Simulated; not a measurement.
## Run report: C, phonon calculation

- system: C (P6₃/mmc, 4 atoms in the cell)
- method: DFT, PBEsol, PAW with the program's default frozen-core files, scalar-relativistic; harmonic phonons by finite displacements, no spin polarisation

The structure derives from an entry of the Crystallography Open Database. It belongs to a series of runs on one base structure; here: PAW files in place of LAPW.

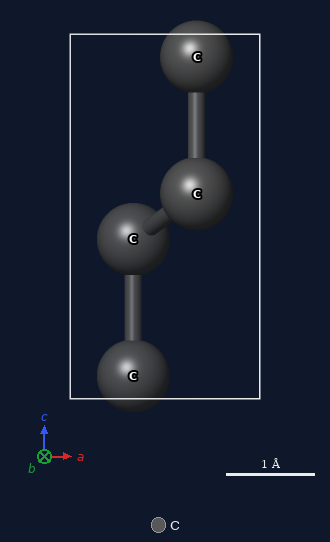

*The structure (ball-and-stick view of the cell of the calculation, along the b axis). An atom can appear more than once, as a periodic image.*

Near neighbours in the periodic cell (some may lie outside the picture): C has 4 C at 1.53 to 1.56 Å.

## Results in brief

| quantity | value |
| --- | --- |
| outcome | converged |
| space group (tolerance 0.01 Å) | P6₃/mmc (194) |
| electrons treated | 16 |
| free energy | −986.5758 eV |
| Fermi energy | 13.741 eV |
| gap on the k-point mesh | 3.43 eV |
| largest force (length of the vector) | 0.001 eV/Å |
| hardware | 1 thread of AMD EPYC (Zen 3), 32 GiB of memory available, shared host |
| wall time | 3.2 s |
| peak memory | 0.36 GiB |

## Input
```yaml
crystal:
  lattice:
    - [2.49881809667, 0.0, 0.0]
    - [-1.24940904833, 2.16403995115, 0.0]
    - [0.0, 0.0, 4.16081940663]
  atoms:
    - { symbol: C, position: [0.333333333333, 0.666666666667, 0.062801924773] }
    - { symbol: C, position: [0.666666666667, 0.333333333333, 0.562801924773] }
    - { symbol: C, position: [0.333333333333, 0.666666666667, 0.437198075227] }
    - { symbol: C, position: [0.666666666667, 0.333333333333, 0.937198075227] }
kpoints:
  mp_grid: { grid: [8, 8, 4] }
scf:
  occupations: { method: fixed }
hamiltonian:
  xc: pbesol
  pseudopotentials: { kind: paw }
phonons:
  supercell: [1, 1, 1]
```

Command:
```bash
dft run input.yaml --threads 1 --pin off --max-ram 3072MiB --backend cpu --events-out ev --progress --plain --runs-dir out
```

## Output
```
Engine: dft, x86_64-unknown-linux-gnu
Pseudopotentials: kind: paw
Pseudopotential: C, paw, valence charge 4, recommended cutoff 420 eV (normal), C.paw
Functional definition: PBEsol
  exchange = pbesol_x
  correlation = pbesol_c
Crystal: 4 atoms, lattice volume = 22.500 Å³
Basis set: ecut = 420 eV, 415 PW (Γ), exchange–correlation on 36×36×60 points (8 copies of the dense FFT grid, shifted against one another)
Bands: 12, of which v1, the nominal top of the filled ones, is band 8 counted from 1 (7 counted from 0)
Symmetry: 24 space group operations
k-points: 30 of 256
Non-local potential: C, projectors of the file, l = 0: 2, l = 1: 2, l = 2: 1
PAW form: soft (Blöchl's): semilocal exchange-correlation on the pseudo side does not see the compensation charge
PAW frozen core: C, regenerated for the run's functional, and the local potential with it (the file was generated under x = pbe(κ = 0.804, μ = 0.2195149727645171), c = pbe(β = 0.06672455060314922))
PAW one-centre angular grid: C, 110 points (default); XC on 64 Gauss nodes
Initial density: superposition of atomic densities (neutral atoms: chi_scale 0, normalization atom), corrected by the library's trained network
Initial wavefunctions: pseudopotential atomic-orbital guess
Functional: x = pbesol(κ = 0.804, μ = 0.12345679012345678), c = pbesol(β = 0.046)
SCF iter   1: F=—  HF=-986.580798 eV  |F-HF|=—  |Δ(HF+E_count)|=         —  Δρ=8.67e-3  dr2=1.22e-2  ethr=1.77e-3  ⟨swp⟩=4.4  Hψ=1844  notcnv=0  defer=50
preconditioner: auto → none  [insulator: Δε(μ)=3.386 eV  Ē_g=16.965 eV  n_scr=2 (ndim 8)  ℏωp=31.3 eV  f_vac=0.000  ε∞_Penn≈4.4]
SCF iter   2: F=—  HF=-986.576304 eV  |F-HF|=—  |Δ(HF+E_count)|=   4.49e-3  Δρ=3.17e-3  dr2=1.49e-3  ethr=7.63e-5  ⟨swp⟩=2.4  Hψ=730  notcnv=0  defer=58
SCF iter   3: F=—  HF=-986.575784 eV  |F-HF|=—  |Δ(HF+E_count)|=   5.20e-4  Δρ=3.41e-4  dr2=7.16e-6  ethr=9.30e-6  ⟨swp⟩=2.6  Hψ=640  notcnv=0  defer=58
SCF iter   4: F=—  HF=-986.575781 eV  |F-HF|=—  |Δ(HF+E_count)|=   3.29e-6  Δρ=3.07e-5  dr2=1.56e-7  ethr=4.47e-8  ⟨swp⟩=1.6  Hψ=453  notcnv=0  defer=4
SCF iter   5: F=—  HF=-986.575781 eV  |F-HF|=—  |Δ(HF+E_count)|=   6.23e-7  Δρ=6.98e-6  dr2=5.37e-9  ethr=9.75e-10  ⟨swp⟩=2.6  Hψ=621  notcnv=0
SCF iter   6: F=-986.575781 eV  HF=-986.575781 eV  |F-HF|=1.06e-11  |Δ(HF+E_count)|=   1.36e-9  Δρ=4.81e-7  dr2=1.23e-11  ethr=1.00e-12  ⟨swp⟩=4.5  Hψ=1934  notcnv=0
SCF 1 converged in 6 iterations: F = -986.575781 eV  dr2 = 1.23e-11
  greatest PAW one-centre occupation: 0.644 electrons in one spin orbital (limit 2), on the C atom at site 3 (counted from 0), in its partial waves of l = 0
Symmetry: 2 space group operations
k-points: 78 of 256 (time reversal used)
Initial density: handed on by an earlier stage of this run
Initial wavefunctions: those handed on with the density
iter 1 solved again at ethr=2.00e-7 eV; its pass at ethr=3.10e-3 eV (dr2=3.19e-5 eV) is discarded
SCF iter   1: F=—  HF=-986.575663 eV  |F-HF|=—  |Δ(HF+E_count)|=         —  Δρ=4.96e-4  dr2=3.16e-5  ethr=2.00e-7  ⟨swp⟩=2.1  Hψ=5587  notcnv=0  defer=151
preconditioner: auto → none  [insulator: Δε(μ)=3.399 eV  Ē_g=16.974 eV  n_scr=2 (ndim 8)  ℏωp=31.3 eV  f_vac=0.000  ε∞_Penn≈4.4]
SCF iter   2: F=—  HF=-986.575650 eV  |F-HF|=—  |Δ(HF+E_count)|=   1.30e-5  Δρ=2.08e-4  dr2=5.55e-6  ethr=1.97e-7  ⟨swp⟩=2.3  Hψ=1364  notcnv=0  defer=71
SCF iter   3: F=—  HF=-986.575651 eV  |F-HF|=—  |Δ(HF+E_count)|=   8.86e-8  Δρ=9.56e-5  dr2=1.43e-6  ethr=3.47e-8  ⟨swp⟩=2.2  Hψ=1413  notcnv=0  defer=3
SCF iter   4: F=—  HF=-986.575651 eV  |F-HF|=—  |Δ(HF+E_count)|=   6.46e-7  Δρ=2.02e-5  dr2=2.80e-8  ethr=8.96e-9  ⟨swp⟩=2.2  Hψ=1345  notcnv=0
SCF iter   5: F=—  HF=-986.575651 eV  |F-HF|=—  |Δ(HF+E_count)|=   5.13e-9  Δρ=2.73e-6  dr2=1.40e-9  ethr=1.75e-10  ⟨swp⟩=2.2  Hψ=1557  notcnv=0
SCF iter   6: F=—  HF=-986.575651 eV  |F-HF|=—  |Δ(HF+E_count)|=  3.80e-10  Δρ=7.40e-7  dr2=5.54e-11  ethr=8.77e-12  ⟨swp⟩=2.1  Hψ=1488  notcnv=0
SCF iter   7: F=-986.575651 eV  HF=-986.575651 eV  |F-HF|=4.55e-13  |Δ(HF+E_count)|=  2.05e-12  Δρ=1.79e-7  dr2=2.72e-12  ethr=1.00e-12  ⟨swp⟩=5.5  Hψ=3657  notcnv=0
SCF 2 converged in 7 iterations: F = -986.575651 eV  dr2 = 2.72e-12
  greatest PAW one-centre occupation: 0.644 electrons in one spin orbital (limit 2), on the C atom at site 2 (counted from 0), in its partial waves of l = 0
iter 1 solved again at ethr=3.62e-11 eV; its pass at ethr=3.10e-3 eV (dr2=5.79e-9 eV) is discarded
SCF iter   1: F=—  HF=-986.575658 eV  |F-HF|=—  |Δ(HF+E_count)|=         —  Δρ=4.73e-6  dr2=1.75e-9  ethr=3.62e-11  ⟨swp⟩=2.6  Hψ=5605  notcnv=0  defer=97
preconditioner: auto → none  [insulator: Δε(μ)=3.431 eV  Ē_g=16.974 eV  n_scr=2 (ndim 8)  ℏωp=31.3 eV  f_vac=0.000  ε∞_Penn≈4.4]
SCF iter   2: F=—  HF=-986.575654 eV  |F-HF|=—  |Δ(HF+E_count)|=   3.78e-6  Δρ=2.01e-6  dr2=2.57e-10  ethr=1.09e-11  ⟨swp⟩=2.0  Hψ=1563  notcnv=0  defer=97
SCF iter   3: F=—  HF=-986.575654 eV  |F-HF|=—  |Δ(HF+E_count)|=  1.71e-12  Δρ=8.82e-7  dr2=4.06e-11  ethr=1.60e-12  ⟨swp⟩=2.5  Hψ=1566  notcnv=0  defer=97
SCF iter   4: F=-986.575654 eV  HF=-986.575654 eV  |F-HF|=3.52e-12  |Δ(HF+E_count)|=  1.08e-11  Δρ=1.58e-7  dr2=5.01e-12  ethr=1.00e-12  ⟨swp⟩=4.4  Hψ=4100  notcnv=0
SCF 3 converged in 4 iterations: F = -986.575654 eV  dr2 = 5.01e-12
SCF converged after 6 iterations
Free energy (F): -986.575781 eV
Harris-Foulkes:  -986.575781 eV  (|F-HF|=1.06e-11)
Internal energy: -986.575781 eV  (E = F + TS)
E sigma→0 (E₀):  -986.575781 eV
Fermi energy:    13.740890 eV
--- Per-component energies (eV) ---
  E_band       = 70.163571
  E_kinetic    = 369.068378
  E_local      = -243.899043  (includes V_loc(G=0)·N_el)
  E_nonlocal   = 107.049939
  E_hartree    = 53.253076
  E_xc         = -193.806740
  E_vxc        = -241.347085  (∫ρ·V_xc dr)
  E_paw        = -381.404247  (= ΣΔE_a)
  E_vpaw       = -27.214808  (= ΣTr[D̂ρ^β])
  E_aug_tail   = 0.000035  (compensation charges beyond the density's cutoff)
  E_ewald      = -696.921582
  E_core_change = 0.084402  (= ΣΔE_core)
  E_smearing   = -0.000000  (= −TS)
  E_closure    = 0.000000  (closes the sum)
  Σ components = -986.575781   (vs F -986.575781, Δ=0.00e0)
--- Forces (eV/Å), atoms counted from 1 ---
  atom   1  C     -0.00000000     0.00000000    -0.00111229
  atom   2  C      0.00000000     0.00000000    -0.00111229
  atom   3  C     -0.00000000     0.00000000     0.00111229
  atom   4  C      0.00000000     0.00000000     0.00111229
  max |Σ_I F_I| component: 1.39e-17 eV/Å
--- Band table (eV; the first three rows and the last of 30) ---
  k-point 0: bands = ["-8.2153", "-2.5446", "-0.1531", "10.6122", "10.6122", "13.2325", "13.7409", "13.7409", "18.6671", "18.6671", "19.0444", "21.9404"]
  k-point 1: bands = ["-7.7904", "-4.4941", "2.5157", "10.8177", "10.9435", "10.9435", "13.0655", "13.0655", "19.4160", "19.4160", "20.2538", "21.8444"]
  k-point 2: bands = ["-6.5281", "-6.5281", "6.6062", "6.6062", "11.8612", "11.8612", "11.8612", "11.8612", "20.9654", "20.9654", "20.9654", "20.9654"]
  k-point 29: bands = ["-0.3665", "-0.3665", "1.2039", "1.2039", "4.7026", "4.7026", "9.3110", "9.3110", "20.9158", "20.9158", "22.9774", "22.9774"]
--- Phonons: 2 displaced members + reference (amplitude 0.0025 Å, Σ member SCF iterations 11) ---
  symmetry images taken by strict's conditions (phonons.symmetry_images: auto; settled by no image being taken that strict refuses)
  ASR residual: 2.174e-4 → 0.000e0 eV/Å²; symmetrization residual: 2.132e-14 eV/Å²
  largest component of a force at the reference: 1.1e-3 eV/Å
  ASR residual per site (eV/Å²): 2.17e-4 2.17e-4 2.17e-4 2.17e-4
  Γ frequencies (cm⁻¹): 0.00 0.00 0.00 522.83 522.83 1061.38 1200.48 1200.48 1242.16 1281.78 1310.77 1310.77
  density of states and harmonic sums: on the 28×28×15 q-mesh, interpolated from the force constants of a 1×1×1 supercell (no non-analytic term)
  largest difference from the sums on the solved wave vectors: F 9.30e-2 eV, S 3.05e-4 and C_V 2.54e-4 eV/K
  zero-point energy: 0.691435 eV/cell   skipped modes (ω ≤ 0): 3   left out of the sums: 2.13e-5 of the cell's modes: C_V's classical limit lies that fraction below 3 k_B per atom; for a crystal, a wire or a layer, F and S can be off by more, and a phonons.interpolated_qmesh denser along its periods is the remedy for the sampling
```

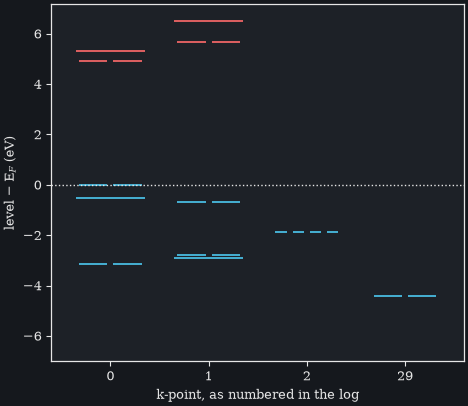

*Kohn–Sham levels near the Fermi level (dotted) at the few k-points that the log prints; levels within 0.02 eV of each other stand side by side.*

Among these points the highest filled and lowest empty levels are 4.93 eV apart; the gap on the full mesh, 3.43 eV, has an edge at a point that isn't printed.
